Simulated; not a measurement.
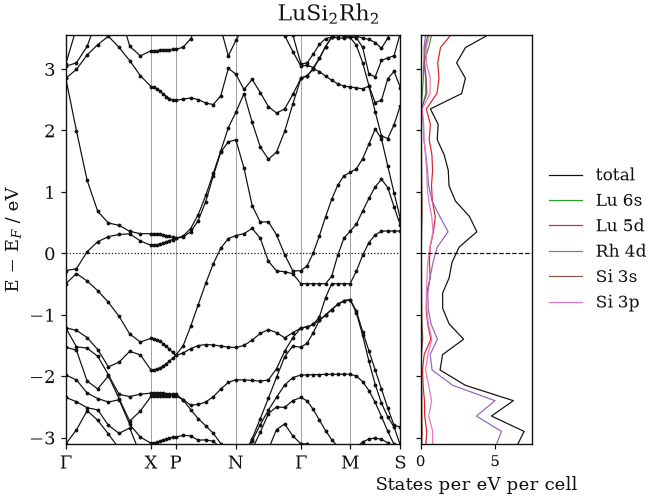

Band structure and density of states. Energies are counted from the Fermi level. The path runs straight from each named point to the next. The partial curves are projected on Löwdin-orthogonalised atomic shells.

Q: What lattice type does the k path imply?

A: A body-centred tetragonal lattice: the path Γ–X–P–N–Γ–M–S runs through the special points of its Brillouin zone.

Calculation on LuSi₂Rh₂, space group I4/mmm (No. 139), 5 atoms in the cell.

Method: DFT with PBE, PAW plane waves, no spin polarisation, 9×9×7 k mesh, 420 eV cutoff.

Q: Metal, semiconductor or insulator?

A: A metal: 3 bands cross the Fermi level along this path.

Q: What is the density of states at the Fermi level?

A: The density of states at the Fermi level is about 2.3 per eV and cell (mean within 0.25 eV), or 0.47 per atom.

Q: Where is the tallest peak in the window, and which states make it?

A: The tallest peak in the window is at −2.4 eV; by projected weight it is Rh 4d (80 %).

Q: On which lines of the path do bands cross the Fermi level?

A: Bands cross the Fermi level on Γ–X, P–N, N–Γ, Γ–M and M–S, and not on X–P.

The atoms aren't at rest in this cell (largest force 2.9 eV/Å), so the relaxed material can differ. The cell is at 6 GPa in this functional. Spin-orbit coupling is left out, which matters for Lu.

The run behind this (5 atoms in its input) took 75 s of wall time on one thread (processor not recorded). The program was a development build.
